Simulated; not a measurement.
## Ga_i (6-fold void) (+2) in a 72-atom cell of GaN (P6_3mc)

How does the lattice of GaN (P6_3mc) respond to Ga_i (6-fold void) at charge +2, and which states lie at the filling edge? The model is a cell of 72 host atoms with 1 Ga put in.

Main program and level: unnamed code; plane-wave PAW DFT, r2SCAN; relaxation and single points of a defect supercell at fixed charge in a uniform background.

In doubt: warnings of the run leave room for a lower electronic state, so energies may not be the lowest and differences between runs may mislead.

### 1. The starting structure

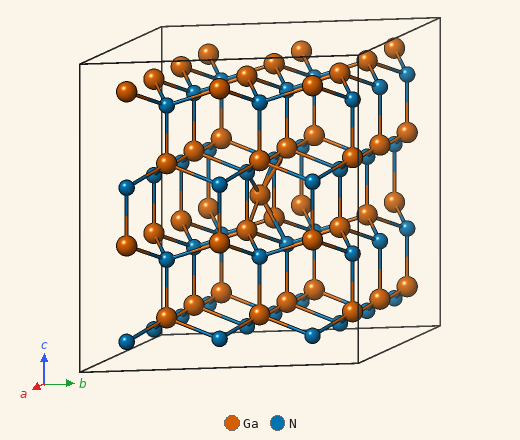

Start, viewed slightly off an axis; gallium orange, nitrogen blue. Some periodic images of atoms are drawn too.

The cell holds 73 atoms: 37 Ga and 36 N. Its edges and angles: a = 9.550 Å, b = 9.550 Å, c = 10.368 Å, α = 90.0°, β = 90.0°, γ = 120.0°. It derives from GaN (space group P6_3mc). Nearest the centre at fractional (0.721, 0.776, 0.344): Ga73 at 0.00 Å, Ga65 at 1.87 Å, N67 at 1.87 Å, Ga41 at 1.87 Å, N43 at 1.87 Å, N68 at 1.87 Å, Ga66 at 1.87 Å, N35 at 2.91 Å. The cell carries charge +2.

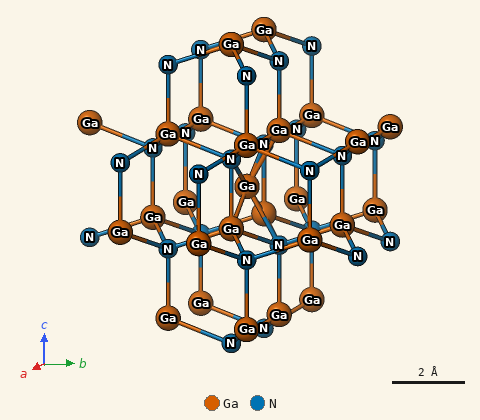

The atoms within 5 Å of the centre.

Coordinates:

```xyz
73
Lattice="9.5498 0.0000 0.0000 -4.7749 8.2704 0.0000 0.0000 0.0000 10.3677" Properties=species:S:1:pos:R:3 pbc="T T T"
Ga    1.5916    0.9189    2.5873
Ga    0.0000    1.8379    5.1792
N     1.5916    0.9189    4.5405
N     0.0000    1.8379    1.9486
Ga    1.5916    0.9189    7.7711
Ga    0.0000    1.8379   10.3630
N     1.5916    0.9189    9.7243
N     0.0000    1.8379    7.1324
Ga    0.0000    3.6757    2.5873
Ga   -1.5916    4.5947    5.1792
N     0.0000    3.6757    4.5405
N    -1.5916    4.5947    1.9486
Ga    0.0000    3.6757    7.7711
Ga   -1.5916    4.5947   10.3630
N     0.0000    3.6757    9.7243
N    -1.5916    4.5947    7.1324
Ga   -1.5916    6.4325    2.5873
Ga   -3.1833    7.3515    5.1792
N    -1.5916    6.4325    4.5405
N    -3.1833    7.3515    1.9486
Ga   -1.5916    6.4325    7.7711
Ga   -3.1833    7.3515   10.3630
N    -1.5916    6.4325    9.7243
N    -3.1833    7.3515    7.1324
Ga    4.7749    0.9189    2.5873
Ga    3.1833    1.8379    5.1792
N     4.7749    0.9189    4.5405
N     3.1833    1.8379    1.9486
Ga    4.7749    0.9189    7.7711
Ga    3.1833    1.8379   10.3630
N     4.7749    0.9189    9.7243
N     3.1833    1.8379    7.1324
Ga    3.1833    3.6757    2.5873
Ga    1.5916    4.5947    5.1792
N     3.1833    3.6757    4.5405
N     1.5916    4.5947    1.9486
Ga    3.1833    3.6757    7.7711
Ga    1.5916    4.5947   10.3630
N     3.1833    3.6757    9.7243
N     1.5916    4.5947    7.1324
Ga    1.5916    6.4325    2.5873
Ga    0.0000    7.3515    5.1792
N     1.5916    6.4325    4.5405
N     0.0000    7.3515    1.9486
Ga    1.5916    6.4325    7.7711
Ga    0.0000    7.3515   10.3630
N     1.5916    6.4325    9.7243
N     0.0000    7.3515    7.1324
Ga    7.9582    0.9189    2.5873
Ga    6.3665    1.8379    5.1792
N     7.9582    0.9189    4.5405
N     6.3665    1.8379    1.9486
Ga    7.9582    0.9189    7.7711
Ga    6.3665    1.8379   10.3630
N     7.9582    0.9189    9.7243
N     6.3665    1.8379    7.1324
Ga    6.3665    3.6757    2.5873
Ga    4.7749    4.5947    5.1792
N     6.3665    3.6757    4.5405
N     4.7749    4.5947    1.9486
Ga    6.3665    3.6757    7.7711
Ga    4.7749    4.5947   10.3630
N     6.3665    3.6757    9.7243
N     4.7749    4.5947    7.1324
Ga    4.7749    6.4325    2.5873
Ga    3.1833    7.3515    5.1792
N     4.7749    6.4325    4.5405
N     3.1833    7.3515    1.9486
Ga    4.7749    6.4325    7.7711
Ga    3.1833    7.3515   10.3630
N     4.7749    6.4325    9.7243
N     3.1833    7.3515    7.1324
Ga    3.1833    6.4138    3.5639
```

Screening for the image-charge correction: ε∞ = (5.83, 5.83, 6.02), ε0 = (10.10, 10.10, 11.19), computed on the host (DFPT, PBEsol, on the r2SCAN cell), and a cell off the functional's own equilibrium shifts the ionic part.

The cell's shortest repeat is 9.5 Å.

The run is spin-polarised, with the moment locked to 1 μB.

### 2. Relaxation, r2SCAN

Random displacements of about 0.05 Å break the site symmetry at the start, so that the relaxation can reach a distorted minimum if there is one. Forces are taken at one point at (¼, ¼, ¼). The cell holds 2 electrons fewer than the neutral one, with a uniform background that keeps it neutral on the whole. The electron count is odd, so at least one spin is unpaired; this run locks the moment at 1 μB.

qp2_M1.relax/input.yaml

```yaml
crystal:
  lattice:
    - [9.54981763, 0.0, 0.0]
    - [-4.77490882, 8.27038467, 0.0]
    - [0.0, 0.0, 10.36766323]
  atoms:
    - { symbol: Ga, position: [0.22222222, 0.11111111, 0.24955312] }
    - { symbol: Ga, position: [0.11111111, 0.22222222, 0.49955312] }
    - { symbol: "N", position: [0.22222222, 0.11111111, 0.43794688] }
    - { symbol: "N", position: [0.11111111, 0.22222222, 0.18794688] }
    - { symbol: Ga, position: [0.22222222, 0.11111111, 0.74955312] }
    - { symbol: Ga, position: [0.11111111, 0.22222222, 0.99955312] }
    - { symbol: "N", position: [0.22222222, 0.11111111, 0.93794688] }
    - { symbol: "N", position: [0.11111111, 0.22222222, 0.68794688] }
    - { symbol: Ga, position: [0.22222222, 0.44444444, 0.24955312] }
    - { symbol: Ga, position: [0.11111111, 0.55555556, 0.49955312] }
    - { symbol: "N", position: [0.22222222, 0.44444444, 0.43794688] }
    - { symbol: "N", position: [0.11111111, 0.55555556, 0.18794688] }
    - { symbol: Ga, position: [0.22222222, 0.44444444, 0.74955312] }
    - { symbol: Ga, position: [0.11111111, 0.55555556, 0.99955312] }
    - { symbol: "N", position: [0.22222222, 0.44444444, 0.93794688] }
    - { symbol: "N", position: [0.11111111, 0.55555556, 0.68794688] }
    - { symbol: Ga, position: [0.22222222, 0.77777778, 0.24955312] }
    - { symbol: Ga, position: [0.11111111, 0.88888889, 0.49955312] }
    - { symbol: "N", position: [0.22222222, 0.77777778, 0.43794688] }
    - { symbol: "N", position: [0.11111111, 0.88888889, 0.18794688] }
    - { symbol: Ga, position: [0.22222222, 0.77777778, 0.74955312] }
    - { symbol: Ga, position: [0.11111111, 0.88888889, 0.99955312] }
    - { symbol: "N", position: [0.22222222, 0.77777778, 0.93794688] }
    - { symbol: "N", position: [0.11111111, 0.88888889, 0.68794688] }
    - { symbol: Ga, position: [0.55555556, 0.11111111, 0.24955312] }
    - { symbol: Ga, position: [0.44444444, 0.22222222, 0.49955312] }
    - { symbol: "N", position: [0.55555556, 0.11111111, 0.43794688] }
    - { symbol: "N", position: [0.44444444, 0.22222222, 0.18794688] }
    - { symbol: Ga, position: [0.55555556, 0.11111111, 0.74955312] }
    - { symbol: Ga, position: [0.44444444, 0.22222222, 0.99955312] }
    - { symbol: "N", position: [0.55555556, 0.11111111, 0.93794688] }
    - { symbol: "N", position: [0.44444444, 0.22222222, 0.68794688] }
    - { symbol: Ga, position: [0.55555556, 0.44444444, 0.24955312] }
    - { symbol: Ga, position: [0.44444444, 0.55555556, 0.49955312] }
    - { symbol: "N", position: [0.55555556, 0.44444444, 0.43794688] }
    - { symbol: "N", position: [0.44444444, 0.55555556, 0.18794688] }
    - { symbol: Ga, position: [0.55555556, 0.44444444, 0.74955312] }
    - { symbol: Ga, position: [0.44444444, 0.55555556, 0.99955312] }
    - { symbol: "N", position: [0.55555556, 0.44444444, 0.93794688] }
    - { symbol: "N", position: [0.44444444, 0.55555556, 0.68794688] }
    - { symbol: Ga, position: [0.55555556, 0.77777778, 0.24955312] }
    - { symbol: Ga, position: [0.44444444, 0.88888889, 0.49955312] }
    - { symbol: "N", position: [0.55555556, 0.77777778, 0.43794688] }
    - { symbol: "N", position: [0.44444444, 0.88888889, 0.18794688] }
    - { symbol: Ga, position: [0.55555556, 0.77777778, 0.74955312] }
    - { symbol: Ga, position: [0.44444444, 0.88888889, 0.99955312] }
    - { symbol: "N", position: [0.55555556, 0.77777778, 0.93794688] }
    - { symbol: "N", position: [0.44444444, 0.88888889, 0.68794688] }
    - { symbol: Ga, position: [0.88888889, 0.11111111, 0.24955312] }
    - { symbol: Ga, position: [0.77777778, 0.22222222, 0.49955312] }
    - { symbol: "N", position: [0.88888889, 0.11111111, 0.43794688] }
    - { symbol: "N", position: [0.77777778, 0.22222222, 0.18794688] }
    - { symbol: Ga, position: [0.88888889, 0.11111111, 0.74955312] }
    - { symbol: Ga, position: [0.77777778, 0.22222222, 0.99955312] }
    - { symbol: "N", position: [0.88888889, 0.11111111, 0.93794688] }
    - { symbol: "N", position: [0.77777778, 0.22222222, 0.68794688] }
    - { symbol: Ga, position: [0.88888889, 0.44444444, 0.24955312] }
    - { symbol: Ga, position: [0.77777778, 0.55555556, 0.49955312] }
    - { symbol: "N", position: [0.88888889, 0.44444444, 0.43794688] }
    - { symbol: "N", position: [0.77777778, 0.55555556, 0.18794688] }
    - { symbol: Ga, position: [0.88888889, 0.44444444, 0.74955312] }
    - { symbol: Ga, position: [0.77777778, 0.55555556, 0.99955312] }
    - { symbol: "N", position: [0.88888889, 0.44444444, 0.93794688] }
    - { symbol: "N", position: [0.77777778, 0.55555556, 0.68794688] }
    - { symbol: Ga, position: [0.88888889, 0.77777778, 0.24955312] }
    - { symbol: Ga, position: [0.77777778, 0.88888889, 0.49955312] }
    - { symbol: "N", position: [0.88888889, 0.77777778, 0.43794688] }
    - { symbol: "N", position: [0.77777778, 0.88888889, 0.18794688] }
    - { symbol: Ga, position: [0.88888889, 0.77777778, 0.74955312] }
    - { symbol: Ga, position: [0.77777778, 0.88888889, 0.99955312] }
    - { symbol: "N", position: [0.88888889, 0.77777778, 0.93794688] }
    - { symbol: "N", position: [0.77777778, 0.88888889, 0.68794688] }
    - { symbol: Ga, position: [0.72109, 0.775513, 0.34375] }
  host:
    repeats: [3, 3, 2]
    atoms:
      - { symbol: Ga, position: [0.66666667, 0.33333333, 0.49910624] }
      - { symbol: Ga, position: [0.33333333, 0.66666667, 0.99910624] }
      - { symbol: "N", position: [0.66666667, 0.33333333, 0.87589376] }
      - { symbol: "N", position: [0.33333333, 0.66666667, 0.37589376] }
total_charge: 2
basis:
  ecutwfc: 500
  xc_grid: 2
hamiltonian:
  xc: r2scan
  pseudopotentials: { kind: paw, paw: { folder: soft_1 } }
kpoints:
  mp_grid: { grid: [1, 1, 1], shift: [0.25, 0.25, 0.25] }
magnetization:
  spin_polarized: true
  initial_magnetization: 1
  spin_locking: { lock_magnetization: hard }
scf:
  occupations: { method: fixed }
  max_iter: 100
output:
  forces: true
  charged_corrections:
    epsilon: [5.83, 5.83, 6.02]
    static_epsilon: [10.1, 10.1, 11.19]
    defect_position: [0.72109, 0.775513, 0.34375]
relax:
  f_tol: 0.02
  max_steps: 80
  random_displacement: { amplitude: 0.05, seed: 1897 }
checkpoint:
  write: "../qp2_M1.relax.run"
  compress: false
  write_wavefunctions: true
  write_every: 100000
```

On the command line:

```bash
dft run input.yaml --threads 4 --pin off --max-ram 15073MiB --backend cpu --events-out ev --progress --plain --runs-dir out
```

Numbers of over 12 decimals in the logs are rounded to 6 here.

The program printed:

```text
[... repeated set-up lines and file paths are left out, and long positions are rounded to six places ...]
Warning: This run holds its total moment fixed (magnetization.spin_locking.lock_magnetization: hard) and mixes its density by anderson or broyden (scf.mixing.algorithm, typed or taken by auto). [...]
Engine: dft, aarch64-unknown-linux-gnu
Pseudopotentials: kind: paw
Pseudopotential: Ga, paw, valence charge 13, recommended cutoff 500 eV (meta_gga), soft_1/Ga.paw
Pseudopotential: N, paw, valence charge 5, recommended cutoff 500 eV (meta_gga), soft_1/N.paw
Functional definition: r2SCAN
  parameter k0 = 0.174
  parameter k1 = 0.065
  parameter a1 = 4.9479
  exchange = r2scan_x(k0 = k0, k1 = k1, a1 = a1)
  correlation = r2scan_c
Crystal: 73 atoms, lattice volume = 818.845 Å³
Basis set: ecut = 500 eV, 20899 PW (Γ), exchange–correlation on 144×144×160 points (8 copies of the dense FFT grid, shifted against one another)
Bands: 403, of which v1, the nominal top of the filled ones, is band 330 counted from 1 (329 counted from 0)
Symmetry: 1 space group operations
k-points: 1
Non-local potential: Ga, projectors of the file, l = 0: 2, l = 1: 2, l = 2: 3, l = 3: 1
Non-local potential: N, projectors of the file, l = 0: 2, l = 1: 2, l = 2: 1
PAW form: soft (Blöchl's): semilocal exchange-correlation on the pseudo side does not see the compensation charge
PAW frozen core: Ga, regenerated for the run's functional (the file was generated under x = pbe(κ = 0.804, μ = 0.219515), c = pbe(β = 0.066725))
PAW frozen core: N, regenerated for the run's functional (the file was generated under x = pbe(κ = 0.804, μ = 0.219515), c = pbe(β = 0.066725))
PAW one-centre angular grid: Ga, 590 points (default); XC on 160 Gauss nodes
PAW one-centre angular grid: N, 302 points (default); XC on 160 Gauss nodes
Initial density: superposition of atomic densities (chi_scale 0.1, normalization cell, long waves kept (reshape's long-wave potential 0.23 eV rms))
Starting moments: Σ|m| = 1 μB on 73 of 73 sites
Initial wavefunctions: pseudopotential atomic-orbital guess
Functional: x = r2scan, c = r2scan; τ floored in thin density (d = 2e-4 eV/Å³)
SCF iter   1: F=—  HF=-154167.672161 eV  |F-HF|=—  |Δ(HF+E_count)|=         —  Δρ=6.25e-2 (↑6.13e-2 ↓6.25e-2)  dr2=9.48e1  dr2_τ=2.52e0  dr2_m=1.28e-1  M=1.000 μB ∫|m|=1.082 μB  β_m=1.20  ethr=3.10e-3  ⟨swp⟩=5.0  Hψ=2320  notcnv=0  defer=142
preconditioner: auto → Resta (q_TF=auto, 2.631 Å⁻¹)  ε∞=4.3  [insulator: Δε(μ)=1.634 eV  Ē_g=18.260 eV  n_scr=236 (ndim 8)  ℏωp=33.3 eV  f_vac=0.000  ε∞_Penn≈4.3]
spin=Collinear: Resta preconditioning applied to the charge; magnetization (m = ρ↑ − ρ↓) channel mixes plain (no charge-response kernel on spin).
SCF iter   2: F=—  HF=-154150.942836 eV  |F-HF|=—  |Δ(HF+E_count)|=    1.67e1  Δρ=3.95e-2 (↑3.95e-2 ↓3.92e-2)  dr2=3.50e1  dr2_τ=1.29e-1  dr2_m=2.94e-3  M=1.000 μB ∫|m|=1.221 μB  β_m=1.20  ethr=3.10e-3  ⟨swp⟩=2.5  Hψ=1545  notcnv=0  defer=139  κ⁻¹=1.0e0(r=1)
SCF iter   3: F=—  HF=-154147.304931 eV  |F-HF|=—  |Δ(HF+E_count)|=    3.64e0  Δρ=1.72e-2 (↑1.68e-2 ↓1.72e-2)  dr2=5.54e0  dr2_τ=3.06e-2  dr2_m=3.10e-3  M=1.000 μB ∫|m|=1.227 μB  β_m=1.20  ethr=3.10e-3  ⟨swp⟩=2.0  Hψ=1304  notcnv=0  defer=142  κ⁻¹=7.5e-2(r=2)
SCF iter   4: F=—  HF=-154146.943441 eV  |F-HF|=—  |Δ(HF+E_count)|=   3.61e-1  Δρ=9.10e-3 (↑9.10e-3 ↓8.99e-3)  dr2=1.64e0  dr2_τ=1.49e-2  dr2_m=6.87e-4  M=1.000 μB ∫|m|=1.193 μB  β_m=1.20  ethr=8.40e-4  ⟨swp⟩=2.0  Hψ=886  notcnv=0  defer=142  κ⁻¹=1.1e-2(r=3)
SCF iter   5: F=—  HF=-154146.814320 eV  |F-HF|=—  |Δ(HF+E_count)|=   1.29e-1  Δρ=2.69e-3 (↑2.69e-3 ↓2.42e-3)  dr2=1.11e-1  dr2_τ=6.42e-4  dr2_m=1.11e-3  M=1.000 μB ∫|m|=1.172 μB  β_m=1.20  ethr=2.49e-4  ⟨swp⟩=2.5  Hψ=1327  notcnv=0  defer=143  κ⁻¹=3.9e-4(r=4)
[...]
Magnetization: 1.0000 μB (330.0000 up, 329.0000 down)
Absolute magnetization: 1.2045 μB (∫|ρ↑−ρ↓|, with the PAW one-centre terms)
Spin contamination: 0.0040 ħ² per cell (⟨S²⟩ above its minimum at these occupations)
Per-site moments (μB) at R_I (Å): [(-2.8230818934433206e-7, 0.795823), (-8.55284781999228e-5, 0.798954), (0.0048693, 0.800070), [... 70 left out ...]
Free energy (F): -154158.015094 eV
Harris-Foulkes:  -154158.015094 eV  (|F-HF|=8.11e-8)
Internal energy: -154158.015094 eV  (E = F + TS)
E sigma→0 (E₀):  -154158.015094 eV
Fermi energy:    11.640200 (↑ 11.640200, ↓ 9.425455) eV
--- Per-component energies (eV) ---
  E_band       = -420.661200
  E_kinetic    = 8759.780017
  E_local      = -51902.161466  (includes V_loc(G=0)·N_el)
  E_nonlocal   = -2001.682664
  E_hartree    = 33110.963074
  E_xc         = -4217.340963
  E_vxc        = -5082.636395  (∫ρ·V_xc dr)
  E_paw        = -79094.175669  (= ΣΔE_a)
  E_vpaw       = -16692.530963  (= ΣTr[D̂ρ^β])
  E_aug_tail   = 0.001048  (compensation charges beyond the density's cutoff)
  E_vtau       = 276.643487  (kinetic-family band-sum trace: ∫τ·v_τ [+ j·A + Jᵃ·Aᵃ] dr)
  E_ewald      = -58788.170720
  E_core_change = -25.227750  (= ΣΔE_core)
  E_smearing   = -0.000000  (= −TS)
  E_closure    = -0.000000  (closes the sum)
  E_deformation_potential = 36.924281  (in the stress; not in F)
  Σ components = -154158.015094   (vs F -154158.015094, Δ=0.00e0)
--- Forces (eV/Å), atoms counted from 1 ---
  atom   1  Ga    -0.00113297     0.00221207     0.00021156
  atom   2  Ga     0.00252778    -0.00234640     0.00312159
  [... 30 atoms left out ...]
  atom  33  Ga     0.00057445    -0.00737796     0.00006936
  [... 1 atom left out ...]
  atom  35  N     -0.00085865     0.00337954    -0.00532544
  [... 5 atoms left out ...]
  atom  41  Ga    -0.00556925     0.00574272    -0.00438448
  [... 1 atom left out ...]
  atom  43  N      0.00497535    -0.00718420    -0.00228012
  [... 16 atoms left out ...]
  atom  60  N     -0.00083673     0.00465255    -0.00054046
  [... 4 atoms left out ...]
  atom  65  Ga     0.00483021     0.00445206    -0.00357439
  atom  66  Ga    -0.00067761     0.01192682     0.00480917
  atom  67  N     -0.00488117    -0.00733108    -0.00094827
  atom  68  N      0.00020867    -0.00261154     0.00003500
  [... 4 atoms left out ...]
  atom  73  Ga     0.00174067    -0.00035109     0.00186308
  max |Σ_I F_I| component: 4.91e-3 eV/Å
--- Charged-cell corrections in eV (Makov–Payne, q = +2.000 e, ε = [10.100, 10.100, 11.190]) ---
  F (periodic)     = -154158.015094  (uncorrected; the corrections below are reported, never added to it)
  E_corr1          = +0.839508  (monopole, q²α_M/2ε̄L, of the cell on which ε is isotropic)
  F Makov-Payne    = -154157.175586  (F + E_corr1; no measured alignment; for a localised charge, not one spread in a band: unchecked)
  no potential alignment in this run, which stands beside a crystal: run the host's input off dft write-host-input, and read the two finished runs by dft place-levels (neither reads a slab, a wire or a sheet, whose cell leaves a vacuum)
--- Band table (eV) ---
  k-point 0 ↑: bands = ["-7.1676", "-6.8711", "-6.7855", "-6.7187", [... 395 left out ...] "18.9124", "18.9667", "19.0769", "19.1400"]
  k-point 0 ↓: bands = ["-7.0896", "-6.8401", "-6.7594", "-6.6843", [... 395 left out ...] "18.9269", "18.9962", "19.1224", "19.1734"]
--- Relaxed structure (9 steps of the walk, 9 accepted, 0 SCFs on fresh bases) ---
  F+E_penalty+E_count = -154158.01509435 eV   max|allowed force component| = 1.192e-2 eV/Å
  atoms:
    - { symbol: Ga, position: [0.222950, 0.113065, 0.249013] }
    - { symbol: Ga, position: [0.112230, 0.224040, 0.499951] }
    [... 30 atoms left out ...]
    - { symbol: Ga, position: [0.552448, 0.437140, 0.229132] }
    [... 1 atom left out ...]
    - { symbol: N, position: [0.558433, 0.449580, 0.443871] }
    [... 5 atoms left out ...]
    - { symbol: Ga, position: [0.552551, 0.783245, 0.229036] }
    [... 1 atom left out ...]
    - { symbol: N, position: [0.558430, 0.777668, 0.443417] }
    [... 16 atoms left out ...]
    - { symbol: N, position: [0.781973, 0.554052, 0.181648] }
    [... 4 atoms left out ...]
    - { symbol: Ga, position: [0.898887, 0.783562, 0.228924] }
    - { symbol: Ga, position: [0.789161, 0.911365, 0.515338] }
    - { symbol: N, position: [0.886741, 0.777937, 0.444045] }
    - { symbol: N, position: [0.782104, 0.896329, 0.181429] }
    [... 4 atoms left out ...]
    - { symbol: Ga, position: [0.668189, 0.668284, 0.371525] }
[key lines of the parts left out:]
SCF converged after 2 iterations
```

The job ended after 11 min (4 threads of Arm Neoverse V2, shared host; peak memory 5 GiB; 45 min of CPU time).

(Part 1 of 2 ends here.)

[Logs are printed without paths, hosts, clocks, repeated set-up lines and the standing remarks that a program may print on its own settings, such as how far it seeks lower states.]

[Hosts, paths, dates, database ids (printed as entryN), source tags and the programs' standing remarks are cut or masked in the printed files.]

[A defect's name tells the site on which it was built; relaxed atoms can leave that site.]

[For some hosts the program warned that the k-mesh of the response run may be too coarse for force constants and the static dielectric constant; such warnings are not shown here.]
